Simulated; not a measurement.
**V_Sr (−2) in a 54-atom cell of SrO (Fm-3m)**

One charge state (−2) of a vacancy in SrO (Fm-3m), run in a cell of 54 host atoms with 1 Sr taken out.

Program: an electronic-structure code. Level of theory: plane-wave PAW DFT, r2SCAN; relaxation and single points of a defect supercell at fixed charge in a uniform background. Results are calculated unless marked as measured.

### 1. The structure

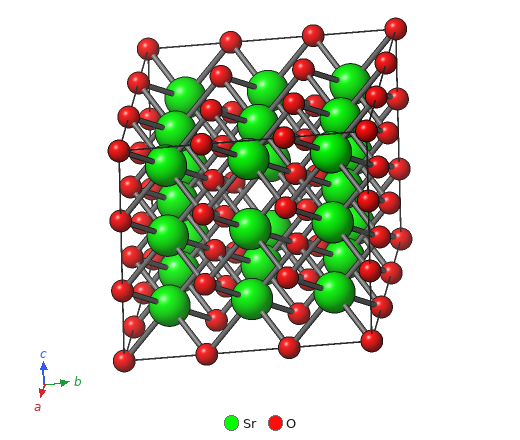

The cell as given, slightly off an axis (strontium green, oxygen red). Bonds to atoms that aren't drawn are left out. Some periodic images of atoms are drawn too.

The cell holds 53 atoms: 26 Sr and 27 O. Its edges and angles: a = 10.947 Å, b = 10.947 Å, c = 10.947 Å, α = 60.0°, β = 60.0°, γ = 60.0°. It derives from SrO (space group Fm-3m). Nearest the centre at fractional (0.500, 0.500, 0.500): O29 at 2.58 Å, O45 at 2.58 Å, O35 at 2.58 Å, O51 at 2.58 Å, O47 at 2.58 Å, O33 at 2.58 Å, Sr9 at 3.65 Å, Sr11 at 3.65 Å. The cell carries charge −2.

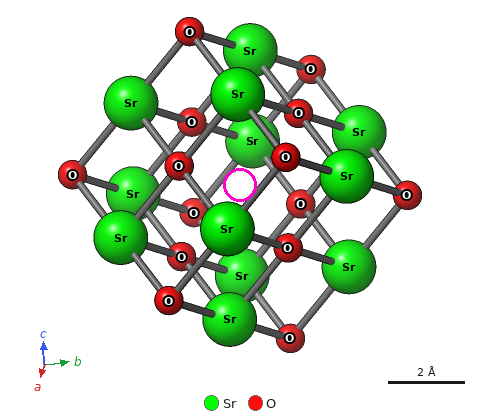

The atoms within 5 Å of the centre. A ring marks the centre wherever it is empty.

Known beforehand: the electronic dielectric constant, 3.86, and the static one, 21.43, computed on the host (DFPT, PBEsol, on the r2SCAN cell), and a cell off the functional's own equilibrium shifts the ionic part.

The cell's shortest repeat is 10.9 Å.

### 2. Relaxation, r2SCAN

Random displacements of about 0.05 Å break the site symmetry at the start, so that the relaxation can reach a distorted minimum if there is one. Forces are taken at one point at (¼, ¼, ¼). The cell holds 2 electrons more than the neutral one, with a uniform background that keeps it neutral on the whole.

The input, qm2.relax/input.yaml:

```yaml
crystal:
  lattice:
    - [0.0, 7.74040792, 7.74040792]
    - [7.74040792, 0.0, 7.74040792]
    - [7.74040792, 7.74040792, 0.0]
  atoms:
    - { symbol: Sr, position: [0.16666667, 0.16666667, 0.16666667] }
    - { symbol: O, position: [0.0, 0.0, 0.0] }
    - { symbol: Sr, position: [0.16666667, 0.16666667, 0.5] }
    - { symbol: O, position: [0.0, 0.0, 0.33333333] }
    - { symbol: Sr, position: [0.16666667, 0.16666667, 0.83333333] }
    - { symbol: O, position: [0.0, 0.0, 0.66666667] }
    - { symbol: Sr, position: [0.16666667, 0.5, 0.16666667] }
    - { symbol: O, position: [0.0, 0.33333333, 0.0] }
    - { symbol: Sr, position: [0.16666667, 0.5, 0.5] }
    - { symbol: O, position: [0.0, 0.33333333, 0.33333333] }
    - { symbol: Sr, position: [0.16666667, 0.5, 0.83333333] }
    - { symbol: O, position: [0.0, 0.33333333, 0.66666667] }
    - { symbol: Sr, position: [0.16666667, 0.83333333, 0.16666667] }
    - { symbol: O, position: [0.0, 0.66666667, 0.0] }
    - { symbol: Sr, position: [0.16666667, 0.83333333, 0.5] }
    - { symbol: O, position: [0.0, 0.66666667, 0.33333333] }
    - { symbol: Sr, position: [0.16666667, 0.83333333, 0.83333333] }
    - { symbol: O, position: [0.0, 0.66666667, 0.66666667] }
    - { symbol: Sr, position: [0.5, 0.16666667, 0.16666667] }
    - { symbol: O, position: [0.33333333, 0.0, 0.0] }
    - { symbol: Sr, position: [0.5, 0.16666667, 0.5] }
    - { symbol: O, position: [0.33333333, 0.0, 0.33333333] }
    - { symbol: Sr, position: [0.5, 0.16666667, 0.83333333] }
    - { symbol: O, position: [0.33333333, 0.0, 0.66666667] }
    - { symbol: Sr, position: [0.5, 0.5, 0.16666667] }
    - { symbol: O, position: [0.33333333, 0.33333333, 0.0] }
    - { symbol: O, position: [0.33333333, 0.33333333, 0.33333333] }
    - { symbol: Sr, position: [0.5, 0.5, 0.83333333] }
    - { symbol: O, position: [0.33333333, 0.33333333, 0.66666667] }
    - { symbol: Sr, position: [0.5, 0.83333333, 0.16666667] }
    - { symbol: O, position: [0.33333333, 0.66666667, 0.0] }
    - { symbol: Sr, position: [0.5, 0.83333333, 0.5] }
    - { symbol: O, position: [0.33333333, 0.66666667, 0.33333333] }
    - { symbol: Sr, position: [0.5, 0.83333333, 0.83333333] }
    - { symbol: O, position: [0.33333333, 0.66666667, 0.66666667] }
    - { symbol: Sr, position: [0.83333333, 0.16666667, 0.16666667] }
    - { symbol: O, position: [0.66666667, 0.0, 0.0] }
    - { symbol: Sr, position: [0.83333333, 0.16666667, 0.5] }
    - { symbol: O, position: [0.66666667, 0.0, 0.33333333] }
    - { symbol: Sr, position: [0.83333333, 0.16666667, 0.83333333] }
    - { symbol: O, position: [0.66666667, 0.0, 0.66666667] }
    - { symbol: Sr, position: [0.83333333, 0.5, 0.16666667] }
    - { symbol: O, position: [0.66666667, 0.33333333, 0.0] }
    - { symbol: Sr, position: [0.83333333, 0.5, 0.5] }
    - { symbol: O, position: [0.66666667, 0.33333333, 0.33333333] }
    - { symbol: Sr, position: [0.83333333, 0.5, 0.83333333] }
    - { symbol: O, position: [0.66666667, 0.33333333, 0.66666667] }
    - { symbol: Sr, position: [0.83333333, 0.83333333, 0.16666667] }
    - { symbol: O, position: [0.66666667, 0.66666667, 0.0] }
    - { symbol: Sr, position: [0.83333333, 0.83333333, 0.5] }
    - { symbol: O, position: [0.66666667, 0.66666667, 0.33333333] }
    - { symbol: Sr, position: [0.83333333, 0.83333333, 0.83333333] }
    - { symbol: O, position: [0.66666667, 0.66666667, 0.66666667] }
  host:
    repeats: [3, 3, 3]
    atoms:
      - { symbol: Sr, position: [0.5, 0.5, 0.5] }
      - { symbol: O, position: [0.0, 0.0, 0.0] }
total_charge: -2
basis:
  ecutwfc: 500
  xc_grid: 2
hamiltonian:
  xc: r2scan
  pseudopotentials: { kind: paw, paw: { folder: soft_1 } }
kpoints:
  mp_grid: { grid: [1, 1, 1], shift: [0.25, 0.25, 0.25] }
scf:
  occupations: { method: fixed }
  max_iter: 80
output:
  forces: true
  charged_corrections:
    epsilon: 3.86
    static_epsilon: 21.43
    defect_position: [0.5, 0.5, 0.5]
relax:
  f_tol: 0.02
  max_steps: 80
  random_displacement: { amplitude: 0.05, seed: 8220 }
checkpoint:
  write: "../qm2.relax.run"
  compress: false
  write_wavefunctions: true
  write_every: 100000
```

Run with:

```sh
> dft run input.yaml --threads 4 --pin off --max-ram 15073MiB --backend cpu --events-out ev --progress --plain --runs-dir out
```

Numbers of over 12 decimals in the logs are rounded to 6 here.

Output:

```text
[... repeated set-up lines and file paths are left out, and long positions are rounded to six places ...]
Engine: dft, aarch64-unknown-linux-gnu
Pseudopotentials: kind: paw
Pseudopotential: Sr, paw, valence charge 10, recommended cutoff 500 eV (meta_gga), soft_1/Sr.paw
Pseudopotential: O, paw, valence charge 6, recommended cutoff 500 eV (meta_gga), soft_1/O.paw
Functional definition: r2SCAN
  parameter k0 = 0.174
  parameter k1 = 0.065
  parameter a1 = 4.9479
  exchange = r2scan_x(k0 = k0, k1 = k1, a1 = a1)
  correlation = r2scan_c
Crystal: 53 atoms, lattice volume = 927.516 Å³
Basis set: ecut = 500 eV, 23505 PW (Γ), exchange–correlation on 160×160×160 points (8 copies of the dense FFT grid, shifted against one another)
Bands: 265, of which v1, the nominal top of the filled ones, is band 212 counted from 1 (211 counted from 0)
Symmetry: 1 space group operations
k-points: 1
Non-local potential: Sr, projectors of the file, l = 0: 3, l = 1: 2, l = 2: 2
Non-local potential: O, projectors of the file, l = 0: 2, l = 1: 2, l = 2: 1
PAW form: soft (Blöchl's): semilocal exchange-correlation on the pseudo side does not see the compensation charge
PAW frozen core: Sr, regenerated for the run's functional (the file was generated under x = pbe(κ = 0.804, μ = 0.219515), c = pbe(β = 0.066725))
PAW frozen core: O, regenerated for the run's functional (the file was generated under x = pbe(κ = 0.804, μ = 0.219515), c = pbe(β = 0.066725))
PAW one-centre angular grid: Sr, 302 points (default); XC on 160 Gauss nodes
PAW one-centre angular grid: O, 302 points (default); XC on 160 Gauss nodes
Initial density: superposition of atomic densities (chi_scale 0.1, normalization cell, long waves kept (reshape's long-wave potential 0.27 eV rms))
Initial wavefunctions: pseudopotential atomic-orbital guess
Functional: x = r2scan, c = r2scan; τ floored in thin density (d = 2e-4 eV/Å³)
SCF iter   1: F=—  HF=-107852.465889 eV  |F-HF|=—  |Δ(HF+E_count)|=         —  Δρ=8.06e-2  dr2=4.92e1  dr2_τ=1.92e0  ethr=3.10e-3  ⟨swp⟩=12.0  Hψ=1239  notcnv=0  defer=53
preconditioner: auto → Resta (q_TF=auto, 2.395 Å⁻¹)  ε∞=3.2  [insulator: Δε(μ)=1.778 eV  Ē_g=15.955 eV  n_scr=180 (ndim 8)  ℏωp=23.5 eV  f_vac=0.002  ε∞_Penn≈3.2]
SCF iter   2: F=—  HF=-107850.600311 eV  |F-HF|=—  |Δ(HF+E_count)|=    1.87e0  Δρ=3.29e-2  dr2=1.24e1  dr2_τ=1.86e0  ethr=3.10e-3  ⟨swp⟩=5.0  Hψ=525  notcnv=0  defer=50
SCF iter   3: F=—  HF=-107849.769450 eV  |F-HF|=—  |Δ(HF+E_count)|=   8.31e-1  Δρ=1.59e-2  dr2=2.78e0  dr2_τ=1.07e-1  ethr=2.93e-3  ⟨swp⟩=3.0  Hψ=457  notcnv=0  defer=50
SCF iter   4: F=—  HF=-107850.714025 eV  |F-HF|=—  |Δ(HF+E_count)|=   9.45e-1  Δρ=6.73e-3  dr2=3.27e-1  dr2_τ=4.93e-2  ethr=6.56e-4  ⟨swp⟩=4.0  Hψ=408  notcnv=0  defer=51
SCF iter   5: F=—  HF=-107850.686847 eV  |F-HF|=—  |Δ(HF+E_count)|=   2.72e-2  Δρ=2.88e-3  dr2=7.42e-2  dr2_τ=7.83e-3  ethr=7.72e-5  ⟨swp⟩=5.0  Hψ=453  notcnv=0  defer=51
SCF iter   6: F=—  HF=-107850.683109 eV  |F-HF|=—  |Δ(HF+E_count)|=   3.74e-3  Δρ=5.81e-4  dr2=3.13e-3  dr2_τ=2.79e-4  ethr=1.75e-5  ⟨swp⟩=4.0  Hψ=383  notcnv=0  defer=51
SCF iter   7: F=—  HF=-107850.686613 eV  |F-HF|=—  |Δ(HF+E_count)|=   3.50e-3  Δρ=2.81e-4  dr2=6.62e-4  dr2_τ=6.10e-5  ethr=7.38e-7  ⟨swp⟩=2.0  Hψ=432  notcnv=0  defer=51
SCF iter   8: F=—  HF=-107850.686571 eV  |F-HF|=—  |Δ(HF+E_count)|=   4.24e-5  Δρ=9.43e-5  dr2=9.61e-5  dr2_τ=8.51e-6  ethr=1.56e-7  ⟨swp⟩=3.0  Hψ=388  notcnv=0  defer=51
SCF iter   9: F=—  HF=-107850.686595 eV  |F-HF|=—  |Δ(HF+E_count)|=   2.44e-5  Δρ=3.60e-5  dr2=1.39e-5  dr2_τ=1.33e-6  ethr=2.27e-8  ⟨swp⟩=3.0  Hψ=383  notcnv=0  defer=51
SCF iter  10: F=-107850.686595 eV  HF=-107850.686598 eV  |F-HF|=3.10e-6  |Δ(HF+E_count)|=   3.03e-6  Δρ=2.42e-5  dr2=5.28e-6  dr2_τ=5.39e-7  ethr=2.36e-9  ⟨swp⟩=6.0  Hψ=884  notcnv=0
SCF 1 converged in 10 iterations: F = -107850.686595 eV  dr2 = 5.28e-6
  greatest PAW one-centre occupation: 0.989 electrons in one spin orbital (limit 2), on the Sr atom at site 12 (counted from 0), in its partial waves of l = 0
relax step   1: F+E_penalty+E_count = -107850.68659522 eV  Δ(F+E_penalty+E_count) = +0.000e0 eV  max|allowed force component| = 2.013e0 eV/Å  Δτ_max = 0.0000 Å  (10 SCF iters, dr2 threshold 1.00e-5 eV, accepted)
[... the SCF cycles and remarks between the steps are left out from here to the last step ...]
relax step   2: F+E_penalty+E_count = -107852.57156188 eV  Δ(F+E_penalty+E_count) = -1.885e0 eV  max|allowed force component| = 8.548e-1 eV/Å  Δτ_max = 0.1994 Å  (7 SCF iters, dr2 threshold 1.00e-4 eV, accepted)
relax step   3: F+E_penalty+E_count = -107852.93812653 eV  Δ(F+E_penalty+E_count) = -3.666e-1 eV  max|allowed force component| = 2.344e-2 eV/Å  Δτ_max = 0.0756 Å  (6 SCF iters, dr2 threshold 4.57e-5 eV, accepted)
relax step   4: F+E_penalty+E_count = -107852.93813974 eV  Δ(F+E_penalty+E_count) = -1.322e-5 eV  max|allowed force component| = 2.459e-2 eV/Å  Δτ_max = 0.0000 Å  (4 SCF iters, accepted)
SCF iter   1: F=—  HF=-107852.934801 eV  |F-HF|=—  |Δ(HF+E_count)|=         —  Δρ=3.42e-4  dr2=8.19e-4  dr2_τ=1.21e-2  ethr=2.70e-6  ⟨swp⟩=7.0  Hψ=828  notcnv=0  defer=50
SCF iter   2: F=—  HF=-107852.937315 eV  |F-HF|=—  |Δ(HF+E_count)|=   2.51e-3  Δρ=1.62e-4  dr2=1.72e-4  dr2_τ=2.06e-5  ethr=1.93e-7  ⟨swp⟩=2.0  Hψ=498  notcnv=0  defer=50
SCF iter   3: F=—  HF=-107852.937281 eV  |F-HF|=—  |Δ(HF+E_count)|=   3.39e-5  Δρ=8.11e-5  dr2=5.03e-5  dr2_τ=7.21e-6  ethr=4.06e-8  ⟨swp⟩=2.0  Hψ=404  notcnv=0  defer=49
SCF iter   4: F=—  HF=-107852.939000 eV  |F-HF|=—  |Δ(HF+E_count)|=   1.72e-3  Δρ=1.80e-5  dr2=2.33e-6  dr2_τ=2.89e-7  ethr=1.19e-8  ⟨swp⟩=2.0  Hψ=404  notcnv=0  defer=49
SCF iter   5: F=—  HF=-107852.939002 eV  |F-HF|=—  |Δ(HF+E_count)|=   1.92e-6  Δρ=4.57e-6  dr2=1.66e-7  dr2_τ=2.21e-8  ethr=5.49e-10  ⟨swp⟩=2.0  Hψ=405  notcnv=0  defer=49
SCF iter   6: F=-107852.939002 eV  HF=-107852.939002 eV  |F-HF|=2.69e-8  |Δ(HF+E_count)|=   9.33e-8  Δρ=2.66e-6  dr2=5.21e-8  dr2_τ=5.77e-9  ethr=2.36e-11  ⟨swp⟩=5.0  Hψ=967  notcnv=0
SCF 5 converged in 6 iterations: F = -107852.939002 eV  dr2 = 5.21e-8
relax step   5: F+E_penalty+E_count = -107852.93900232 eV  Δ(F+E_penalty+E_count) = -8.626e-4 eV  max|allowed force component| = 3.933e-3 eV/Å  Δτ_max = 0.0051 Å  (6 SCF iters, accepted)
NSCF: frozen V_eff on 1 k-points
the band table was solved once a step of the walk had ended and its energy, with any forces and stress, was formed, with the checks that follow a solve (1397 applications of the Hamiltonian). They found nothing against the state; [...]
iter 1 solved again at ethr=1.23e-11 eV; its pass at ethr=3.10e-3 eV (dr2=5.20e-8 eV) is discarded
SCF iter   1: F=—  HF=-107852.939002 eV  |F-HF|=—  |Δ(HF+E_count)|=         —  Δρ=2.65e-6  dr2=5.20e-8  dr2_τ=5.77e-9  ethr=1.23e-11  ⟨swp⟩=1.0  Hψ=736  notcnv=0
SCF iter   2: F=-107852.939002 eV  HF=-107852.939002 eV  |F-HF|=4.51e-10  |Δ(HF+E_count)|=   2.10e-9  Δρ=1.04e-6  dr2=8.30e-9  dr2_τ=1.84e-9  ethr=1.23e-11  ⟨swp⟩=4.0  Hψ=748  notcnv=0
SCF 6 converged in 2 iterations: F = -107852.939002 eV  dr2 = 8.30e-9
NSCF: frozen V_eff on 1 k-points
the band table was solved once a step of the walk had ended and its energy, with any forces and stress, was formed, with the checks that follow a solve (949 applications of the Hamiltonian). They found nothing against the state; [...]
SCF converged after 2 iterations
Free energy (F): -107852.939002 eV
Harris-Foulkes:  -107852.939002 eV  (|F-HF|=4.51e-10)
Internal energy: -107852.939002 eV  (E = F + TS)
E sigma→0 (E₀):  -107852.939002 eV
Fermi energy:    7.261960 eV
--- Per-component energies (eV) ---
  E_band       = -2011.432120
  E_kinetic    = 10741.331667
  E_local      = -24464.619980  (includes V_loc(G=0)·N_el)
  E_nonlocal   = 7448.833700
  E_hartree    = 6739.001792
  E_xc         = -6278.581908
  E_vxc        = -7299.229668  (∫ρ·V_xc dr)
  E_paw        = -74949.772351  (= ΣΔE_a)
  E_vpaw       = -2335.623361  (= ΣTr[D̂ρ^β])
  E_aug_tail   = 0.007301  (compensation charges beyond the density's cutoff)
  E_vtau       = 419.866028  (kinetic-family band-sum trace: ∫τ·v_τ [+ j·A + Jᵃ·Aᵃ] dr)
  E_ewald      = -27084.479872
  E_core_change = -4.659352  (= ΣΔE_core)
  E_smearing   = -0.000000  (= −TS)
  E_closure    = -0.000000  (closes the sum)
  E_deformation_potential = -35.999490  (in the stress; not in F)
  Σ components = -107852.939002   (vs F -107852.939002, Δ=0.00e0)
--- Forces (eV/Å), atoms counted from 1 ---
  atom   1  Sr    -0.00022666     0.00029987     0.00016351
  atom   2  O     -0.00016450     0.00006323    -0.00116598
  [... 6 atoms left out ...]
  atom   9  Sr     0.00010870     0.00094689     0.00151425
  [... 1 atom left out ...]
  atom  11  Sr    -0.00110527     0.00054016     0.00129463
  [... 3 atoms left out ...]
  atom  15  Sr    -0.00050644     0.00018485    -0.00052518
  [... 5 atoms left out ...]
  atom  21  Sr     0.00081221    -0.00063743     0.00119966
  [... 7 atoms left out ...]
  atom  29  O      0.00035845     0.00084086    -0.00262512
  [... 3 atoms left out ...]
  atom  33  O      0.00077112    -0.00264019    -0.00015586
  [... 1 atom left out ...]
  atom  35  O      0.00393926    -0.00093968     0.00037880
  [... 9 atoms left out ...]
  atom  45  O     -0.00314213    -0.00113660    -0.00047480
  [... 1 atom left out ...]
  atom  47  O      0.00035836     0.00394416    -0.00081112
  [... 3 atoms left out ...]
  atom  51  O      0.00073614    -0.00010015     0.00315720
  [... 2 atoms left out ...]
  max |Σ_I F_I| component: 9.31e-3 eV/Å
--- Charged-cell corrections in eV (Makov–Payne, q = -2.000 e, ε = 21.430) ---
  F (periodic)     = -107852.939002  (uncorrected; the corrections below are reported, never added to it)
  E_corr1          = +0.398008  (monopole, q²α_M/2εL)
  F Makov-Payne    = -107852.540994  (F + E_corr1; no measured alignment; for a localised charge, not one spread in a band: unchecked)
  no potential alignment in this run, which stands beside a crystal: run the host's input off dft write-host-input, and read the two finished runs by dft place-levels (neither reads a slab, a wire or a sheet, whose cell leaves a vacuum)
--- Band table (eV) ---
  k-point 0: bands = ["-26.3861", "-26.3626", "-26.3264", "-26.3256", [... 257 left out ...] "15.0441", "15.1535", "15.1536", "15.2025"]
--- Relaxed structure (5 steps of the walk, 5 accepted, 0 SCFs on fresh bases) ---
  F+E_penalty+E_count = -107852.93900232 eV   max|allowed force component| = 3.933e-3 eV/Å
  atoms:
    - { symbol: Sr, position: [0.166431, 0.166158, 0.165467] }
    - { symbol: O, position: [0.000274, -1.3332374603655726e-5, -0.000727] }
    [... 6 atoms left out ...]
    - { symbol: Sr, position: [0.174545, 0.499984, 0.499288] }
    [... 1 atom left out ...]
    - { symbol: Sr, position: [0.174499, 0.499963, 0.825033] }
    [... 3 atoms left out ...]
    - { symbol: Sr, position: [0.174541, 0.825689, 0.499268] }
    [... 5 atoms left out ...]
    - { symbol: Sr, position: [0.500275, 0.174279, 0.499298] }
    [... 7 atoms left out ...]
    - { symbol: O, position: [0.319789, 0.319523, 0.679676] }
    [... 3 atoms left out ...]
    - { symbol: O, position: [0.319810, 0.680382, 0.318794] }
    [... 1 atom left out ...]
    - { symbol: O, position: [0.319848, 0.680389, 0.679749] }
    [... 9 atoms left out ...]
    - { symbol: O, position: [0.680703, 0.319506, 0.318827] }
    [... 1 atom left out ...]
    - { symbol: O, position: [0.680730, 0.319537, 0.679718] }
    [... 3 atoms left out ...]
    - { symbol: O, position: [0.680732, 0.680423, 0.318815] }
    [... 2 atoms left out ...]
```

The job ended after 2.3 min (4 threads of Arm Neoverse V1, shared host; peak memory 2.2 GiB).

Relaxation path:

```
step  energy less that of the first step (eV)  largest force component (eV/Å)
   1                                   0.0000                          2.0128
   2                                  -1.8850                          0.8548
   3                                  -2.2515                          0.0234
   4                                  -2.2515                          0.0246
   5                                  -2.2524                          0.0039
```

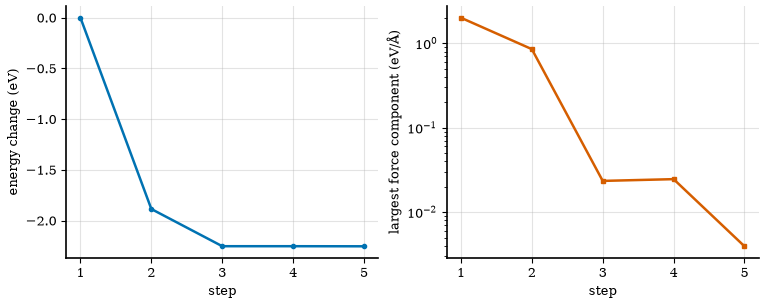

Energy and largest force along the relaxation.

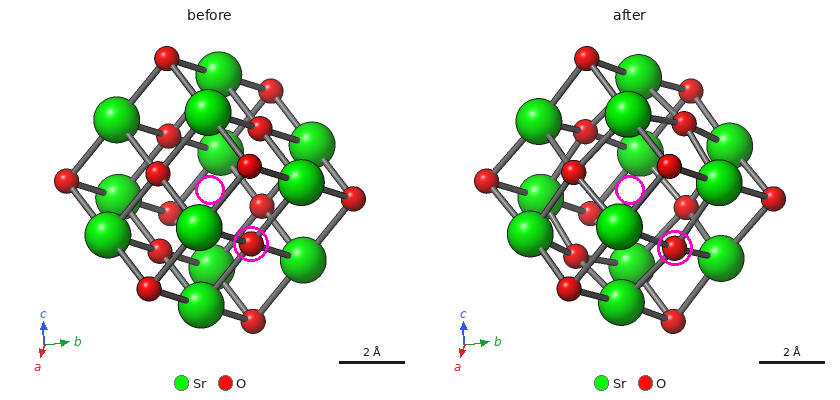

Before and after: the atoms that start within 5 Å of the centre. O51, which moves most, is ringed if it is among them. A ring with no atom in it marks the empty centre.

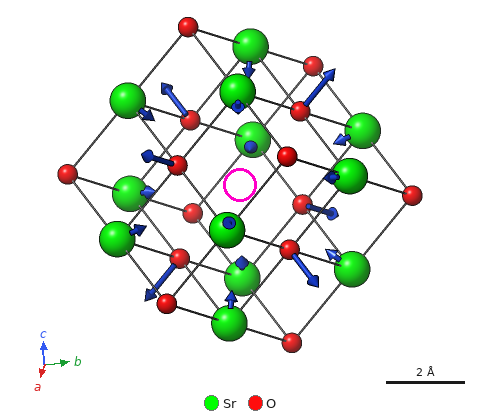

Displacements in the relaxation from the typed sites near the centre, exaggerated, the mean shift taken out; the longest in the cell stands for 0.21 Å. A ring marks the centre wherever it is empty.

The atoms that moved most (Å, from the sites as typed, ahead of the random displacement, the mean shift of all atoms taken out):

| atom | dx | dy | dz | length |
| --- | --- | --- | --- | --- |
| O51 | 0.000 | 0.000 | 0.214 | 0.214 |
| O33 | 0.000 | -0.214 | 0.000 | 0.214 |
| O47 | 0.000 | 0.214 | 0.000 | 0.214 |
| O29 | 0.000 | -0.001 | -0.213 | 0.213 |
| O35 | 0.213 | 0.001 | 0.000 | 0.213 |
| O45 | -0.213 | 0.000 | 0.000 | 0.213 |
| Sr32 | -0.060 | 0.000 | -0.059 | 0.084 |
| Sr25 | 0.059 | 0.059 | 0.000 | 0.084 |

The largest force component ends at 0.0039 eV/Å, within the tolerance of 0.02 eV/Å. The energy fell by 2.25 eV, counted from the randomly displaced start.

Neighbours of the ideal centre at the end:

```csv
atom,distance (Å)
O35,2.788
O47,2.790
O29,2.792
O51,2.795
O33,2.797
O45,2.799
Sr28,3.558
Sr11,3.561
Sr32,3.562
Sr23,3.562
Sr44,3.564
Sr15,3.564
Sr9,3.567
Sr38,3.568
Sr21,3.568
Sr30,3.570
```

(Part 1 of 2 ends here.)

[Logs are printed without paths, hosts, clocks, repeated set-up lines and the standing remarks that a program may print on its own settings, such as how far it seeks lower states.]

[Hosts, paths, dates, database ids (printed as entryN), source tags and the programs' standing remarks are cut or masked in the printed files.]

[A defect's name tells the site on which it was built; relaxed atoms can leave that site.]

[For some hosts the program warned that the k-mesh of the response run may be too coarse for force constants and the static dielectric constant; such warnings are not shown here.]
